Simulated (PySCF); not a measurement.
# CsI (SMILES [I][Cs]) at r2SCAN/def2-TZVP (core potential)

What is the vertical ionisation energy of CsI at r2SCAN/def2-TZVP (core potential)? The job is set up through a Python script.

Program for the calculation: PySCF 2.14.0.

6 further runs of the same task are left out: 6 set aside as unsound or not needed.

## (1) The system as given

CsI has 2 atoms, charge 0, and is taken as a singlet. As SMILES, `[I][Cs]`. The bond length is the measured one.

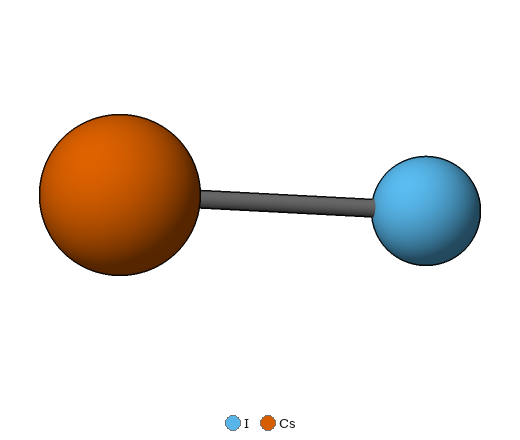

The structure, seen from a chosen angle (iodine blue, caesium orange).

## (2) A single-point energy at r2SCAN/def2-TZVP (core potential)

geometry.xyz

```xyz
2

I      0.000000     0.000000     0.000000
Cs     0.000000     0.000000     3.315192
```

job.py

```python
from pyscf import gto, dft

system = gto.M(
    atom='geometry.xyz',
    max_memory=1860,
    ecp='def2-svp',
    basis='def2-tzvp',
    spin=0,
    verbose=4,
)

ks = dft.RKS(system, xc='r2scan')
ks.grids.level = 5
ks.conv_tol = 1e-10
ks.kernel()
if not ks.converged:
    ks = ks.newton().run(ks.mo_coeff, ks.mo_occ)

energy = ks.e_tot
print('Final energy', energy)
```

Command:

```sh
$ OMP_NUM_THREADS=1 python job.py
```

Log:

```text
PySCF version 2.14.0

[INPUT] num. atoms = 2
[INPUT] num. electrons = 34
[INPUT] charge = 0
[INPUT] spin (= nelec alpha-beta = 2S) = 0
[INPUT] symmetry False subgroup None
[INPUT] Mole.unit = angstrom
[INPUT] Symbol           X                Y                Z      unit          X                Y                Z       unit  Magmom
[INPUT]  1 I      0.000000000000   0.000000000000   0.000000000000 AA    0.000000000000   0.000000000000   0.000000000000 Bohr   0.0
[INPUT]  2 Cs     0.000000000000   0.000000000000   3.315192000000 AA    0.000000000000   0.000000000000   6.264804930349 Bohr   0.0

nuclear repulsion = 35.9149251256036
number of shells = 27
number of NR pGTOs = 135
number of NR cGTOs = 79
basis = def2-tzvp
ecp = def2-svp

******** <class 'pyscf.dft.rks.RKS'> ********
method = RKS
initial guess = minao
damping factor = 0
level_shift factor = 0
DIIS = <class 'pyscf.scf.diis.CDIIS'>
diis_start_cycle = 1
diis_space = 8
diis_damp = 0
SCF conv_tol = 1e-10
SCF conv_tol_grad = None
SCF max_cycles = 50
direct_scf = True
direct_scf_tol = 1e-13
XC library pyscf.dft.libxc version 7.0.0
    S. Lehtola, C. Steigemann, M. J.T. Oliveira, and M. A.L. Marques.,  SoftwareX 7, 1–5 (2018)
XC functionals = r2scan
    J. W. Furness, A. D. Kaplan, J. Ning, J. P. Perdew, and J. Sun.,  J. Phys. Chem. Lett. 11, 8208-8215 (2020)
    J. W. Furness, A. D. Kaplan, J. Ning, J. P. Perdew, and J. Sun.,  J. Phys. Chem. Lett. 11, 9248-9248 (2020)
    J. W. Furness, A. D. Kaplan, J. Ning, J. P. Perdew, and J. Sun.,  J. Phys. Chem. Lett. 11, 8208-8215 (2020)
    J. W. Furness, A. D. Kaplan, J. Ning, J. P. Perdew, and J. Sun.,  J. Phys. Chem. Lett. 11, 9248-9248 (2020)
radial grids:
    Treutler-Ahlrichs [JCP 102, 346 (1995); DOI:10.1063/1.469408] (M4) radial grids

becke partition: Becke, JCP 88, 2547 (1988); DOI:10.1063/1.454033
pruning grids: <function nwchem_prune>
grids dens level: 5
symmetrized grids: False
atomic radii adjust function: <function treutler_atomic_radii_adjust>
small_rho_cutoff = 0
Set gradient conv threshold to 1e-05
Initial guess from minao.
tot grids = 97280
init E= -272.424384473714
  HOMO = -1.00314907543074  LUMO = -0.541153944828288  gap/eV = 12.57153
cycle= 1 E= -316.0828784245  delta_E= -43.7  |g|= 3.54  |ddm|= 18.9
  HOMO = -0.00200111469047457  LUMO = 0.0111853269720825  gap/eV = 0.35882
cycle= 2 E= -310.35195607944  delta_E= 5.73  |g|=  4.5  |ddm|= 9.28
  HOMO = -0.531997074437296  LUMO = -0.17204421793961  gap/eV = 9.79482
cycle= 3 E= -317.726728591239  delta_E= -7.37  |g|= 0.875  |ddm|= 5.99
  HOMO = -0.139902126982707  LUMO = -0.0518677725581851  gap/eV = 2.39554
cycle= 4 E= -318.028465206038  delta_E= -0.302  |g|= 0.391  |ddm|= 2.32
  HOMO = -0.141262256120194  LUMO = -0.0376247615128937  gap/eV = 2.82012
cycle= 5 E= -318.075709325639  delta_E= -0.0472  |g|= 0.109  |ddm|= 0.504
  HOMO = -0.167541619514293  LUMO = -0.0406104324932164  gap/eV = 3.45397
cycle= 6 E= -318.078651902503  delta_E= -0.00294  |g|= 0.0256  |ddm|= 0.195
  HOMO = -0.170209491346152  LUMO = -0.0403845640911538  gap/eV = 3.53272
cycle= 7 E= -318.07870864442  delta_E= -5.67e-05  |g|= 0.0106  |ddm|= 0.0281
  HOMO = -0.168620051972121  LUMO = -0.040108903142392  gap/eV = 3.49697
cycle= 8 E= -318.078739948256  delta_E= -3.13e-05  |g|= 0.00158  |ddm|= 0.0162
  HOMO = -0.168502142490816  LUMO = -0.0398768544062698  gap/eV = 3.50007
cycle= 9 E= -318.078740709552  delta_E= -7.61e-07  |g|= 0.000402  |ddm|= 0.00294
  HOMO = -0.168466582831768  LUMO = -0.0398759484908462  gap/eV = 3.49913
cycle= 10 E= -318.078740759914  delta_E= -5.04e-08  |g|= 5.23e-05  |ddm|= 0.00065
  HOMO = -0.168481727854011  LUMO = -0.0398763320816879  gap/eV = 3.49953
cycle= 11 E= -318.078740761081  delta_E= -1.17e-09  |g|= 3.83e-06  |ddm|= 0.000105
  HOMO = -0.168482651918433  LUMO = -0.0398765069852027  gap/eV = 3.49955
cycle= 12 E= -318.078740761085  delta_E= -3.52e-12  |g|= 4.47e-07  |ddm|= 9.45e-06
  HOMO = -0.16848244623558  LUMO = -0.0398764981629984  gap/eV = 3.49955
Extra cycle  E= -318.078740761085  delta_E= -4.55e-13  |g|= 5.1e-07  |ddm|= 1.69e-06
converged SCF energy = -318.078740761085
Final energy -318.0787407610853
```

It took 9 s on 1 thread of AMD EPYC 7R43 (Zen 3), shared host; peak memory 0.41 GiB.

## (3) The doublet cation at the same level

geometry.xyz is that of step 2.

calc.py

```python
from pyscf import gto, dft

mol = gto.M(
    atom='geometry.xyz',
    spin=1,
    charge=1,
    verbose=4,
    ecp={'I': 'def2-svp', 'Cs': 'def2-svp'},
    basis='def2-tzvp',
    max_memory=1860,
)

ks = dft.UKS(mol)
ks.xc = 'r2scan'
ks.grids.level = 5
ks.conv_tol = 1e-10
ks.kernel()
if not ks.converged:
    ks = ks.newton().run(ks.mo_coeff, ks.mo_occ)

e_final = ks.e_tot
print(f'total energy: {e_final:.8f} hartree')
```

Command:

```sh
$ OMP_NUM_THREADS=1 python calc.py
```

Log:

```text
PySCF version 2.14.0

[INPUT] num. atoms = 2
[INPUT] num. electrons = 33
[INPUT] charge = 1
[INPUT] spin (= nelec alpha-beta = 2S) = 1
[INPUT] symmetry False subgroup None
[INPUT] Mole.unit = angstrom
[INPUT] Symbol           X                Y                Z      unit          X                Y                Z       unit  Magmom
[INPUT]  1 I      0.000000000000   0.000000000000   0.000000000000 AA    0.000000000000   0.000000000000   0.000000000000 Bohr   0.0
[INPUT]  2 Cs     0.000000000000   0.000000000000   3.315192000000 AA    0.000000000000   0.000000000000   6.264804930349 Bohr   0.0

nuclear repulsion = 35.9149251256036
number of shells = 27
number of NR pGTOs = 135
number of NR cGTOs = 79
basis = def2-tzvp
ecp = {'I': 'def2-svp', 'Cs': 'def2-svp'}

******** <class 'pyscf.dft.uks.UKS'> ********
method = UKS
initial guess = minao
damping factor = 0
level_shift factor = 0
DIIS = <class 'pyscf.scf.diis.CDIIS'>
diis_start_cycle = 1
diis_space = 8
diis_damp = 0
SCF conv_tol = 1e-10
SCF conv_tol_grad = None
SCF max_cycles = 50
direct_scf = True
direct_scf_tol = 1e-13
number electrons alpha = 17  beta = 16
XC library pyscf.dft.libxc version 7.0.0
    S. Lehtola, C. Steigemann, M. J.T. Oliveira, and M. A.L. Marques.,  SoftwareX 7, 1–5 (2018)
XC functionals = r2scan
    J. W. Furness, A. D. Kaplan, J. Ning, J. P. Perdew, and J. Sun.,  J. Phys. Chem. Lett. 11, 8208-8215 (2020)
    J. W. Furness, A. D. Kaplan, J. Ning, J. P. Perdew, and J. Sun.,  J. Phys. Chem. Lett. 11, 9248-9248 (2020)
    J. W. Furness, A. D. Kaplan, J. Ning, J. P. Perdew, and J. Sun.,  J. Phys. Chem. Lett. 11, 8208-8215 (2020)
    J. W. Furness, A. D. Kaplan, J. Ning, J. P. Perdew, and J. Sun.,  J. Phys. Chem. Lett. 11, 9248-9248 (2020)
radial grids:
    Treutler-Ahlrichs [JCP 102, 346 (1995); DOI:10.1063/1.469408] (M4) radial grids

becke partition: Becke, JCP 88, 2547 (1988); DOI:10.1063/1.454033
pruning grids: <function nwchem_prune>
grids dens level: 5
symmetrized grids: False
atomic radii adjust function: <function treutler_atomic_radii_adjust>
small_rho_cutoff = 0
Set gradient conv threshold to 1e-05
tot grids = 97280
init E= -272.424384473714
[... the frontier-level lines of each cycle are left out ...]


cycle= 1 E= -315.388960804465  delta_E=  -43  |g|=  2.5  |ddm|= 13.4
cycle= 2 E= -306.81714209738  delta_E= 8.57  |g|= 3.72  |ddm|= 7.33
cycle= 3 E= -316.914221172583  delta_E= -10.1  |g|= 0.745  |ddm|= 5.52



cycle= 4 E= -316.139248229646  delta_E= 0.775  |g|= 1.42  |ddm|= 2.75


cycle= 5 E= -317.771631416017  delta_E= -1.63  |g|= 0.197  |ddm|= 1.58
cycle= 6 E= -317.794139528177  delta_E= -0.0225  |g|= 0.0835  |ddm|= 0.262
cycle= 7 E= -317.799931788902  delta_E= -0.00579  |g|= 0.0291  |ddm|= 0.152
cycle= 8 E= -317.800608248097  delta_E= -0.000676  |g|= 0.0116  |ddm|= 0.0558
cycle= 9 E= -317.800667428451  delta_E= -5.92e-05  |g|= 0.0019  |ddm|= 0.0102
cycle= 10 E= -317.800670257388  delta_E= -2.83e-06  |g|= 0.000242  |ddm|= 0.00471
cycle= 11 E= -317.800670286907  delta_E= -2.95e-08  |g|= 7.9e-05  |ddm|= 0.000479
cycle= 12 E= -317.800670290172  delta_E= -3.26e-09  |g|= 6.93e-06  |ddm|= 0.00015
cycle= 13 E= -317.800670290208  delta_E= -3.6e-11  |g|= 1.63e-06  |ddm|= 1.75e-05
Extra cycle  E= -317.800670290211  delta_E= -3.58e-12  |g|= 1.66e-06  |ddm|= 6.11e-06
converged SCF energy = -317.800670290211  <S^2> = 0.75455126  2S+1 = 2.0045461
total energy: -317.80067029 hartree
```

Wall time 15 s (1 thread of AMD EPYC 7R43 (Zen 3), shared host); peak memory 0.42 GiB.

## (4) Summary of results

At r2SCAN/def2-TZVP (core potential):

| quantity | value |
| --- | --- |
| singlet CsI: total energy | -318.07874 Eh |
| singlet CsI: dipole moment | 11.55 D |
| singlet CsI: HOMO energy | -4.58 eV |
| singlet CsI: LUMO energy | -1.09 eV |
| singlet CsI: HOMO–LUMO gap | 3.50 eV |
| doublet cation: total energy | -317.80067 Eh |
| doublet cation: HOMO energy (highest over α and β) | -11.23 eV |
| doublet cation: LUMO energy (lowest over α and β) | -10.51 eV |
| doublet cation: ⟨S²⟩ | 0.755 |
| vertical ionisation energy (to the doublet cation) | 7.567 eV |

**Reading.** The vertical ionisation energy comes to 7.57 eV (174 kcal/mol). The negative HOMO energy of the first species, 4.58 eV, lies 2.98 eV below that difference.
